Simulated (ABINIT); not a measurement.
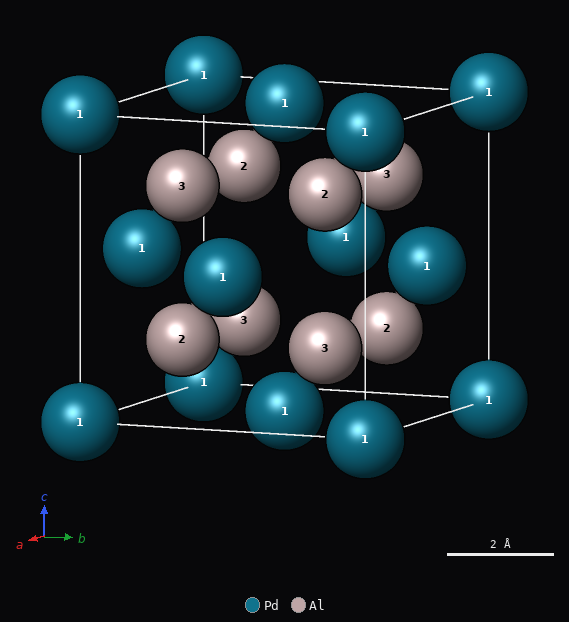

*The structure as given in the input (spheres-only view of the cell 4 times as large as that of the calculation, set on its symmetry axes, seen slightly off an axis; atoms are numbered from 1 in the order of the input). An atom can appear more than once, as a periodic image.*

Run report: Al2Pd, optical-spectrum calculation (part 1 of 2)

Al2Pd (Fm-3m, 3 atoms in the cell), computed with Kohn-Sham DFT of a periodic cell, LDA, PseudoDojo NC SR LDA v0.4.1 standard, no spin polarisation (ABINIT 10.8.3).

The structure derives from a Materials Project entry.

## Input file
```
# Datasets
ndtset 3

# Pseudopotentials
pp_dirpath "./"
pseudos "Pd.upf, Al.upf"

# Structure
acell 3*1.0
rprim
     0.0000000000     5.5738144178     5.5738144178
     5.5738144178     0.0000000000     5.5738144178
     5.5738144178     5.5738144178     0.0000000000
ntypat 2
znucl 46 13
natom 3
typat 1 2 2
xred
            0.0            0.0            0.0
            3/4            3/4            3/4
            1/4            1/4            1/4

# Plane-wave basis
ecut 35.0

# k points
ngkpt 8 8 8
nshiftk 4
shiftk
     0.5000000000     0.5000000000     0.5000000000
     0.5000000000     0.0000000000     0.0000000000
     0.0000000000     0.5000000000     0.0000000000
     0.0000000000     0.0000000000     0.5000000000
istwfk *1

# Exchange and correlation
ixc 7

# Bands and occupations
occopt 6
tsmear 0.00367493

# SCF cycle
nstep 80

# Output
iomode 3
prteig 0
prtebands 0

# Dataset 1: ground state
nband1 16
tolvrs1 1.0e-12
prtden1 1
prtwf1 0
kptopt1 1

# Dataset 2: empty bands at fixed density
iscf2 -3
getden2 1
nband2 28
nbdbuf2 4
tolwfr2 1.0e-12
nstep2 120
prtden2 0
kptopt2 1

# Dataset 3: wave functions and velocity matrix elements in the full zone
optdriver3 8
wfk_task3 "wfk_optics_fullbz"
getwfk3 2
nband3 24
kptopt3 1
prtevk3 1
inclvkb3 2
```

## File optic.abi
```
&FILES
 ddkfile_1 = 'runo_DS3_1_EVK.nc',
 ddkfile_2 = 'runo_DS3_2_EVK.nc',
 ddkfile_3 = 'runo_DS3_3_EVK.nc',
 wfkfile = 'runo_DS3_WFK.nc'
/
&PARAMETERS
 broadening = 0.001837,
 domega = 0.002,
 maxomega = 0.8,
 scissor = 0.000000,
 tolerance = 0.002
/
&COMPUTATIONS
 num_lin_comp = 1,
 lin_comp = 11,
 num_nonlin_comp = 0
/
```

Launch command:
```bash
abinit run.abi > log 2>&1
optic optic.abi > optic.log 2>&1
```

## The program's output
```
.Version 10.8.3 of ABINIT
 DATASET    1 : space group Fm -3 m (#225); Bravais cF (face-center cubic)
================================================================================
 Values of the parameters that define the memory need for DATASET  1.
     intxc =       0    ionmov =       0      iscf =       7    lmnmax =       6
     lnmax =       6     mgfft =      45  mpssoang =       3    mqgrid =    3001
     natom =       3  nloc_mem =       1    nspden =       1   nspinor =       1
    nsppol =       1      nsym =      48    n1xccc =    2501    ntypat =       2
    occopt =       6   xclevel =       1
       mpw =        3449          nfft =       91125          nkpt =          60
================================================================================
================================================================================

 DATASET    2 : space group Fm -3 m (#225); Bravais cF (face-center cubic)
================================================================================
 Values of the parameters that define the memory need for DATASET  2.
     intxc =       0    ionmov =       0      iscf =      -3    lmnmax =       6
     lnmax =       6     mgfft =      45  mpssoang =       3    mqgrid =    3001
     natom =       3  nloc_mem =       1    nspden =       1   nspinor =       1
    nsppol =       1      nsym =      48    n1xccc =    2501    ntypat =       2
    occopt =       6   xclevel =       1
       mpw =        3449          nfft =       91125          nkpt =          60
================================================================================
================================================================================

 DATASET    3 : space group Fm -3 m (#225); Bravais cF (face-center cubic)
================================================================================
 Values of the parameters that define the memory need for DATASET  3.
     intxc =       0    ionmov =       0      iscf =       7    lmnmax =       6
     lnmax =       6     mgfft =      45  mpssoang =       3    mqgrid =    3001
     natom =       3  nloc_mem =       1    nspden =       1   nspinor =       1
    nsppol =       1      nsym =      48    n1xccc =    2501    ntypat =       2
    occopt =       6   xclevel =       1
       mpw =        3449          nfft =       91125          nkpt =          60
================================================================================
================================================================================

--------------------------------------------------------------------------------
------------- Echo of variables that govern the present computation ------------
--------------------------------------------------------------------------------
 -outvars: echo values of preprocessed input variables --------
            acell      1.0000000000E+00  1.0000000000E+00  1.0000000000E+00 Bohr
              amu      1.06420000E+02  2.69815390E+01
             ecut      3.50000000E+01 Hartree
           getden1          0
           getden2          1
           getden3          0
           getwfk1          0
           getwfk2          0
           getwfk3          2
             iscf1          7
             iscf2         -3
             iscf3          7
              ixc           7
           jdtset        1    2    3
                       outvar_i_n : Printing only first  50 k-points.
         kptrlatt        8   -8    8     -8    8    8     -8   -8    8
          kptrlen      8.91810307E+01
            natom           3
            nband1         16
            nband2         28
            nband3         24
           nbdbuf1          0
           nbdbuf2          4
           nbdbuf3          0
           ndtset           3
            ngfft          45      45      45
             nkpt          60
            nstep1         80
            nstep2        120
            nstep3         80
             nsym          48
           ntypat           2
                       prtocc : prtvol=0, do not print more k-points.
                       prtocc : prtvol=0, do not print more k-points.
                       prtocc : prtvol=0, do not print more k-points.
           occopt           6
        optdriver1          0
        optdriver2          0
        optdriver3          8
           prtden1          1
           prtden2          0
           prtden3          1
        prtebands           0
           prteig           0
           prtevk1          0
           prtevk2          0
           prtevk3          1
            prtwf1          0
            prtwf2          1
            prtwf3          1
            rprim      0.0000000000E+00  5.5738144178E+00  5.5738144178E+00
                       5.5738144178E+00  0.0000000000E+00  5.5738144178E+00
                       5.5738144178E+00  5.5738144178E+00  0.0000000000E+00
           shiftk      5.00000000E-01  5.00000000E-01  5.00000000E-01
          spgroup         225
           tolvrs1     1.00000000E-12
           tolvrs2     0.00000000E+00
           tolvrs3     0.00000000E+00
           tolwfr1     0.00000000E+00
           tolwfr2     1.00000000E-12
           tolwfr3     0.00000000E+00
           tsmear      3.67493000E-03 Hartree
            typat      1  2  2
         wfk_task1          0
         wfk_task2          0
         wfk_task3          7
                       outvars : Printing only first  50 k-points.
           xangst      0.0000000000E+00  0.0000000000E+00  0.0000000000E+00
                       4.4243033486E+00  4.4243033486E+00  4.4243033486E+00
                       1.4747677829E+00  1.4747677829E+00  1.4747677829E+00
            xcart      0.0000000000E+00  0.0000000000E+00  0.0000000000E+00
                       8.3607216267E+00  8.3607216267E+00  8.3607216267E+00
                       2.7869072089E+00  2.7869072089E+00  2.7869072089E+00
             xred      0.0000000000E+00  0.0000000000E+00  0.0000000000E+00
                       7.5000000000E-01  7.5000000000E-01  7.5000000000E-01
                       2.5000000000E-01  2.5000000000E-01  2.5000000000E-01
            znucl       46.00000   13.00000

================================================================================

 chkinp: Checking input parameters for consistency, jdtset=   1.

 chkinp: Checking input parameters for consistency, jdtset=   2.

 chkinp: Checking input parameters for consistency, jdtset=   3.

================================================================================
== DATASET  1 ==================================================================

--- !DatasetInfo
iteration_state: {dtset: 1, }
dimensions: {natom: 3, nkpt: 60, mband: 16, nsppol: 1, nspinor: 1, nspden: 1, mpw: 3449, }
cutoff_energies: {ecut:  35.0, pawecutdg:  -1.0, }
electrons: {nelect:   2.40000000E+01, charge:   0.00000000E+00, occopt:   6.00000000E+00, tsmear:   3.67493000E-03, }
meta: {optdriver: 0, ionmov: 0, optcell: 0, iscf: 7, paral_kgb: 0, }
...

 Exchange-correlation functional for the present dataset will be:
  LDA: Perdew-Wang 92 LSD fit to Ceperley-Alder data - ixc=7
  J.P.Perdew and Y.Wang, PRB 45, 13244 (1992)

 Real(R)+Recip(G) space primitive vectors, cartesian coordinates (Bohr,Bohr^-1):
 R(1)=  0.0000000  5.5738144  5.5738144  G(1)= -0.0897052  0.0897052  0.0897052
 R(2)=  5.5738144  0.0000000  5.5738144  G(2)=  0.0897052 -0.0897052  0.0897052
 R(3)=  5.5738144  5.5738144  0.0000000  G(3)=  0.0897052  0.0897052 -0.0897052
 Unit cell volume ucvol=  3.4632792E+02 bohr^3
 Angles (23,13,12)=  6.00000000E+01  6.00000000E+01  6.00000000E+01 degrees

 getcut: wavevector=  0.0000  0.0000  0.0000  ngfft=  45  45  45
         ecut(hartree)=     35.000   => boxcut(ratio)=   2.09597

--- Pseudopotential description ------------------------------------------------
- pspini: atom type   1  psp file is ./Pd.upf
  46.00000  18.00000  180309                  znucl, zion, pspdat
12 -1012 2 -1 1222                            pspcod,pspxc,lmax,lloc,mmax
     nproj     2     2     2

- pspini: atom type   2  psp file is ./Al.upf
  13.00000   3.00000  180309                  znucl, zion, pspdat
12 -1012 2 -1 1854                            pspcod,pspxc,lmax,lloc,mmax
     nproj     2     2     2

   6.58207944E+02                                ecore*ucvol(ha*bohr**3)
--------------------------------------------------------------------------------

================================================================================

--- !BeginCycle
iteration_state: {dtset: 1, }
solver: {iscf: 7, nstep: 80, nline: 4, wfoptalg: 0, }
tolerances: {tolvrs: 1.00E-12, }
...

     iter   Etot(hartree)      deltaE(h)  residm     vres2
 ETOT  1  -138.77995791836    -1.388E+02 1.043E-01 4.192E+03
 ETOT  2  -138.28207502785     4.979E-01 3.997E-02 9.121E+03
 ETOT  3  -139.67939066894    -1.397E+00 1.960E-02 5.326E+02
 ETOT  4  -139.73572470404    -5.633E-02 1.964E-02 1.521E+02
 ETOT  5  -139.75775663962    -2.203E-02 2.542E-03 3.005E+00
 ETOT  6  -139.75822076914    -4.641E-04 1.298E-03 1.752E-02
 ETOT  7  -139.75822384100    -3.072E-06 1.998E-03 2.556E-04
 ETOT  8  -139.75822387879    -3.779E-08 6.245E-04 3.954E-05
 ETOT  9  -139.75822388425    -5.461E-09 6.494E-04 1.287E-06
 ETOT 10  -139.75822388446    -2.079E-10 1.792E-04 1.165E-08
 ETOT 11  -139.75822388446     6.622E-12 1.537E-04 1.542E-11
 ETOT 12  -139.75822388447    -1.745E-11 9.873E-05 1.932E-13

 At SCF step   12       vres2   =  1.93E-13 < tolvrs=  1.00E-12 =>converged.

 Cartesian components of stress tensor (hartree/bohr^3)
  sigma(1 1)=  1.57371145E-04  sigma(3 2)=  0.00000000E+00
  sigma(2 2)=  1.57371145E-04  sigma(3 1)=  0.00000000E+00
  sigma(3 3)=  1.57371145E-04  sigma(2 1)=  0.00000000E+00
```

Timing: the ABINIT run behind this (3 atoms in its input) took 7.4 min of wall time on one thread of Arm Neoverse V2. The host was shared, so the time is rough.
